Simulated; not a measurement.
Input file:

```
crystal:
  lattice:
    - [0.0, 3.2505256779, 3.2505256779]
    - [3.2505256779, 0.0, 3.2505256779]
    - [3.2505256779, 3.2505256779, 0.0]
  atoms:
    - { symbol: Cs, position: [0.0, 0.0, 0.0] }
    - { symbol: H, position: [0.5, 0.5, 0.5] }
hamiltonian:
  xc: hse06
  pseudopotentials: { kind: paw }
kpoints:
  mp_grid: { grid: [4, 4, 4] }
scf:
  occupations: { method: fermi_dirac, width: 0.05 }
output:
  forces: true
  stress: true
  eigenvalues: true
  write_density: true
  write_potential: true
  elf: true
  volumetric_format: npy
```

Below, planes, directions and counts refer to the conventional cell (a = 6.50 Å, b = 6.50 Å, c = 6.50 Å, α = 90.00°, β = 90.00°, γ = 90.00°).

Space group Fm-3m.

Level of theory: Kohn-Sham DFT of a periodic cell, HSE06, built-in PAW.

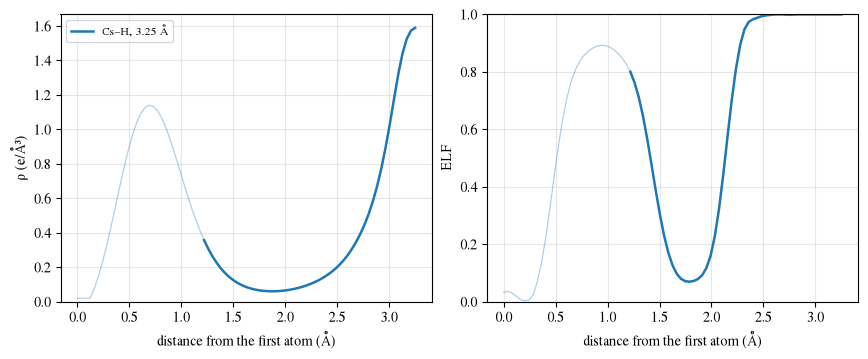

CsH. Valence pseudo-density and electron localisation function along straight lines between neighbouring atoms. Thin, pale parts lie inside the atomic spheres.

Core electrons are frozen (PAW), and the valence fields are smoothed inside the atomic spheres.

**What can be read from the curves?**

Cs–H (3.25 Å): ρ at the midpoint is about 0.08 e/Å³; the ELF climbs to about 1 towards the hydrogen.

Run time: the HSE06 single point behind this (2 atoms in its input) took 16 s of wall time on one NVIDIA H100 GPU, with 2 threads of AMD EPYC 7R13 (Zen 3). The host was shared, so the time is rough. The program was a development build.
